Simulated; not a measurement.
**AlGa3N4: 5 runs along one coordinate**

System: AlGa3N4 (P-42m, 8 atoms in the cell).
Method: DFT PBE, scalar-relativistic, plane waves, PAW, PAW set soft_1, no spin polarisation.

The 5 runs differ only in the geometry, by a strain of the cell at fixed fractional positions. Against run 3, the strain is εzz = η. The structure derives from a Materials Project entry.

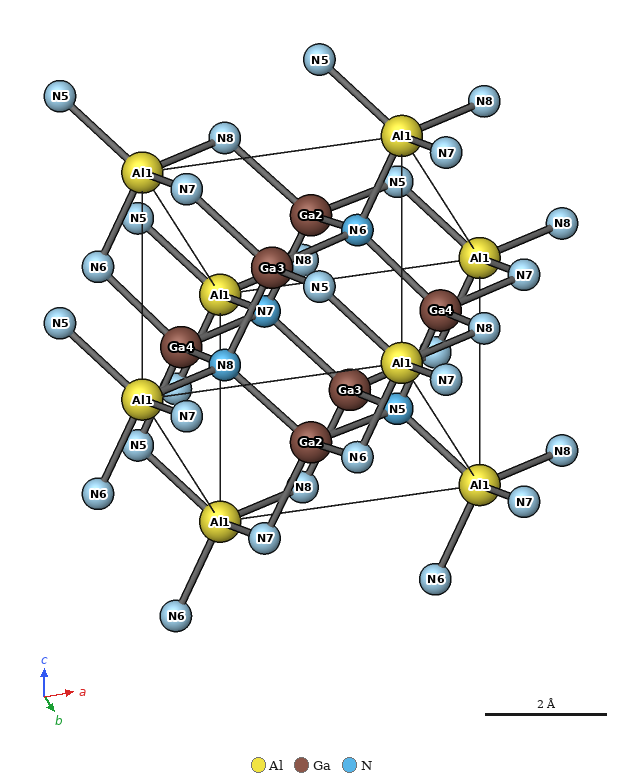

Figure 1. The structure of run 3 (ball-and-stick view of the cell of the calculation, seen at an oblique angle; neighbours outside the cell are drawn fainter; atoms are numbered from 1 in the order of the input). An atom can appear more than once, as a periodic image.

## Input of run 3
```yaml
crystal:
  lattice:
    - [4.5114408776, 0.0, 0.0]
    - [0.0, 4.5114408776, 0.0]
    - [0.0, 0.0, 4.2858688337]
  atoms:
    - { symbol: Al, position: [0.0, 0.0, 0.0] }
    - { symbol: Ga, position: [0.5, 0.5, 0.0] }
    - { symbol: Ga, position: [0.5, 0.0, 0.5] }
    - { symbol: Ga, position: [0.0, 0.5, 0.5] }
    - { symbol: "N", position: [0.755779768, 0.755779768, 0.244220232] }
    - { symbol: "N", position: [0.755779768, 0.244220232, 0.755779768] }
    - { symbol: "N", position: [0.244220232, 0.755779768, 0.755779768] }
    - { symbol: "N", position: [0.244220232, 0.244220232, 0.244220232] }
basis:
  ecutwfc: 520.0
kpoints:
  mp_grid: { grid: [6, 6, 6] }
hamiltonian:
  xc: pbe
  pseudopotentials: { kind: paw, paw: { folder: soft_1 } }
scf:
  occupations: { method: gaussian, width: 0.05 }
output:
  forces: true
  stress: true
  eigenvalues: true
```

Command:
```bash
dft run input.yaml --threads 2 --pin off --max-ram 4096MiB --backend cpu --events-out ev --progress --plain --runs-dir out
```

Run 2 differs from it as follows:
```diff
-    - [0.0, 0.0, 4.2858688337]
+    - [0.0, 0.0, 4.0602967898]
```

## Results, with one run withheld

| run | strain parameter η (%) | free energy per atom, from the lowest run given (meV) | pressure (GPa) | gap on the mesh (eV) |
| --- | --- | --- | --- | --- |
| 1 | −10.5263 | 202.33 | 37.50 | 2.70 |
| 2 | −5.2632 | ? | ? | ? |
| 3 | 0.0000 | 1.18 | 9.94 | 2.36 |
| 4 | 10.5263 | 0.00 | −7.91 | 1.73 |
| 5 | 15.7895 | 65.67 | −14.09 | 1.29 |

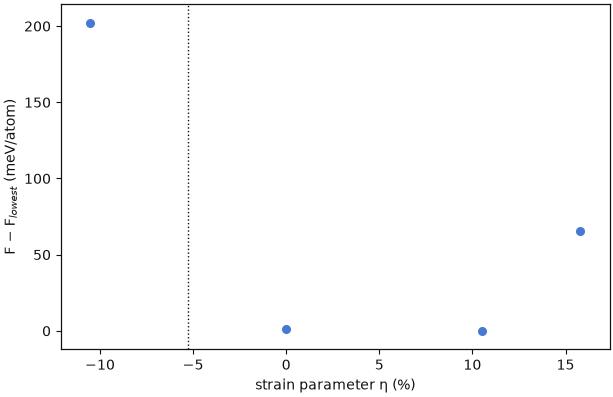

Figure 2. Free energy per atom of the runs given; the dotted line marks run 2.

Fit the runs given and predict run 2.

A quadratic polynomial in the coordinate, fitted to the 4 runs given, misses them by at most 2.63 meV per atom. With x = η − 3.9474, it reads F = −21.806 − 2.8242 x + 0.87228 x² (meV per atom). At run 2 it gives 78.21 meV per atom, and the run itself gives 75.13. The fit has its minimum at η = 5.5663 %. The fit misses that run by 3.08 meV per atom. The gap on the mesh goes, without turning, from 2.70 eV in run 1 to 1.29 eV in run 5; run 2 has 2.60 eV. These are gaps of this functional on this mesh, which can miss the band edges; they aren't the measured gap.

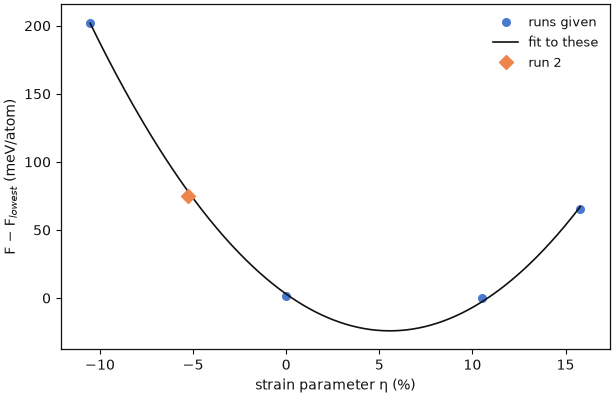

Figure 3. The fit and the withheld run.

## Output, shortened to warnings, some set-up lines, iterations and results (run 2)
```
Basis set: ecut = 520 eV, 2243 PW (Γ), exchange–correlation on 72×72×64 points (8 copies of the dense FFT grid, shifted against one another)
Symmetry: 8 space group operations
k-points: 40 of 216 (time reversal used)
Initial density: superposition of atomic densities (chi_scale 0.1, normalization cell, long waves kept (reshape's long-wave potential 0.04 eV rms))
[...]
SCF iter   1: F=—  HF=-13431.015281 eV  |F-HF|=—  |Δ(HF+E_count)|=         —  Δρ=1.32e-1  dr2=1.32e1  ethr=3.10e-3  ⟨swp⟩=6.5  Hψ=5900  notcnv=0
SCF iter   2: F=—  HF=-13427.426866 eV  |F-HF|=—  |Δ(HF+E_count)|=    3.59e0  Δρ=5.04e-2  dr2=1.20e0  ethr=3.10e-3  ⟨swp⟩=2.9  Hψ=3447  notcnv=0  defer=138
SCF iter   3: F=—  HF=-13427.199280 eV  |F-HF|=—  |Δ(HF+E_count)|=   2.28e-1  Δρ=2.09e-2  dr2=2.36e-1  ethr=1.93e-3  ⟨swp⟩=2.0  Hψ=1609  notcnv=0  defer=138
SCF iter   4: F=—  HF=-13427.170942 eV  |F-HF|=—  |Δ(HF+E_count)|=   2.83e-2  Δρ=2.86e-3  dr2=7.00e-3  ethr=3.81e-4  ⟨swp⟩=3.0  Hψ=2841  notcnv=0  defer=138
SCF iter   5: F=—  HF=-13427.171036 eV  |F-HF|=—  |Δ(HF+E_count)|=   9.35e-5  Δρ=2.82e-3  dr2=3.00e-3  ethr=1.13e-5  ⟨swp⟩=2.0  Hψ=2837  notcnv=0  defer=98
SCF iter   6: F=—  HF=-13427.171664 eV  |F-HF|=—  |Δ(HF+E_count)|=   6.28e-4  Δρ=9.46e-4  dr2=3.89e-4  ethr=4.84e-6  ⟨swp⟩=2.4  Hψ=2579  notcnv=0  defer=98
SCF iter   7: F=—  HF=-13427.171802 eV  |F-HF|=—  |Δ(HF+E_count)|=   1.39e-4  Δρ=1.89e-4  dr2=2.00e-5  ethr=6.28e-7  ⟨swp⟩=2.0  Hψ=2465  notcnv=0  defer=98
SCF iter   8: F=—  HF=-13427.171823 eV  |F-HF|=—  |Δ(HF+E_count)|=   2.05e-5  Δρ=2.93e-5  dr2=4.58e-7  ethr=3.22e-8  ⟨swp⟩=2.0  Hψ=2757  notcnv=0  defer=98
SCF iter   9: F=—  HF=-13427.171823 eV  |F-HF|=—  |Δ(HF+E_count)|=   4.48e-7  Δρ=1.02e-5  dr2=4.72e-8  ethr=1.61e-10  ⟨swp⟩=10.5  Hψ=7172  notcnv=0
SCF iter  10: F=-13427.171823 eV  HF=-13427.171823 eV  |F-HF|=6.40e-10  |Δ(HF+E_count)|=   6.57e-8  Δρ=2.03e-6  dr2=1.68e-9  ethr=7.61e-11  ⟨swp⟩=4.2  Hψ=5468  notcnv=0
SCF 1 converged in 10 iterations: F = -13427.171823 eV  dr2 = 1.68e-9
SCF converged after 10 iterations
Free energy (F): -13427.171823 eV
Harris-Foulkes:  -13427.171823 eV  (|F-HF|=6.40e-10)
Internal energy: -13427.171823 eV  (E = F + TS)
E sigma→0 (E₀):  -13427.171823 eV
Fermi energy:    11.693660 eV
--- Per-component energies (eV) ---
  E_band       = 49.272745
  E_kinetic    = 891.698348
  E_local      = -4696.246034  (includes V_loc(G=0)·N_el)
  E_nonlocal   = -116.835460
  E_hartree    = 2905.799156
  E_xc         = -470.275561
  E_vxc        = -505.470390  (∫ρ·V_xc dr)
  E_paw        = -6973.911137  (= ΣΔE_a)
  E_vpaw       = -1335.472766  (= ΣTr[D̂ρ^β])
  E_aug_tail   = -0.000064  (compensation charges beyond the density's cutoff)
  E_ewald      = -4967.401071
  E_smearing   = -0.000000  (= −TS)
  E_closure    = -0.000000  (closes the sum)
  Σ components = -13427.171823   (vs F -13427.171823, Δ=0.00e0)
--- Forces (eV/Å), atoms counted from 1 ---
  atom   1  Al     0.00000000     0.00000000     0.00000000
  atom   2  Ga     0.00000000     0.00000000     0.00000000
  atom   3  Ga     0.00000000     0.00000000     0.00000000
  atom   4  Ga     0.00000000     0.00000000     0.00000000
  atom   5  N     -0.05573965    -0.05573965    -0.11609031
  atom   6  N     -0.05573965     0.05573965     0.11609031
  atom   7  N      0.05573965    -0.05573965     0.11609031
  atom   8  N      0.05573965     0.05573965    -0.11609031
  max |Σ_I F_I| component: 1.04e-16 eV/Å
--- Stress (GPa, compression-positive) ---
       19.458988       0.000000       0.000000
        0.000000      19.458988      -0.000000
        0.000000      -0.000000      27.920776
  P = ⅓ Tr σ = 22.2796 GPa (222.796 kbar)
```

Time and hardware: 5 timed runs behind this (PBE single point; inputs of 8 atoms) needed 20 to 22 s of wall time each (median 20 s), on 2 threads of Arm Neoverse N1. The hosts were shared, and the program was a development build.
